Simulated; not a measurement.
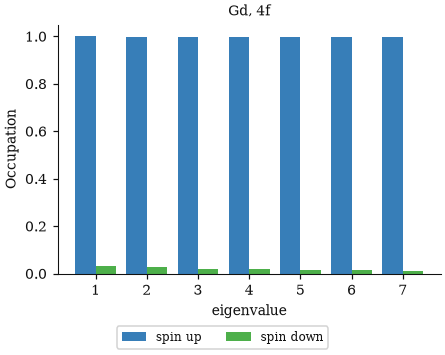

Eigenvalues of the local occupation matrix of the f shell (Löwdin-orthogonalised atomic projectors).

System: GdNiSn, space group Pnma (No. 62), 12 atoms in the cell.

```
Gd Ni Sn
1.0
     7.08710    0.00000    0.00000
     0.00000    4.48308    0.00000
     0.00000    0.00000    7.72771
Gd Ni Sn
4 4 4
Direct
  0.51304 0.75000 0.69831
  0.01304 0.75000 0.80169
  0.98696 0.25000 0.19831
  0.48696 0.25000 0.30169
  0.20638 0.25000 0.58607
  0.70638 0.25000 0.91393
  0.29362 0.75000 0.08607
  0.79362 0.75000 0.41393
  0.81347 0.25000 0.58624
  0.31347 0.25000 0.91376
  0.68653 0.75000 0.08624
  0.18653 0.75000 0.41376
```

Level of theory: DFT PBE, scalar-relativistic, plane waves, PAW, spin-polarised, 4×4×4 k mesh, 420 eV cutoff.

Question: What configuration do these occupations show?

Answer: Counting eigenvalues over 0.6 as filled, Gd has 7 filled f states (f⁷), 7 up and 0 down; the eigenvalues sum to 7.1. The small eigenvalues come from mixing with neighbours' orbitals.

The run may have settled in a state above the lowest, so this need not be the ground state. The k mesh is coarse for this system. Spin-orbit coupling is left out, which matters for Gd. Open shells can settle in several states, and this one need not be the lowest.

Cost: a run of the PBE single point behind this (12 atoms in its input) took 28 s on 8 threads of AMD EPYC 7R43 (Zen 3), with a peak memory of 2.4 GiB. Command: `dft run input.yaml --threads 8 --pin off --max-ram 14336MiB --backend cpu --events-out ev --progress --plain --runs-dir out`. The host was shared, so the time is rough. The program was a development build.
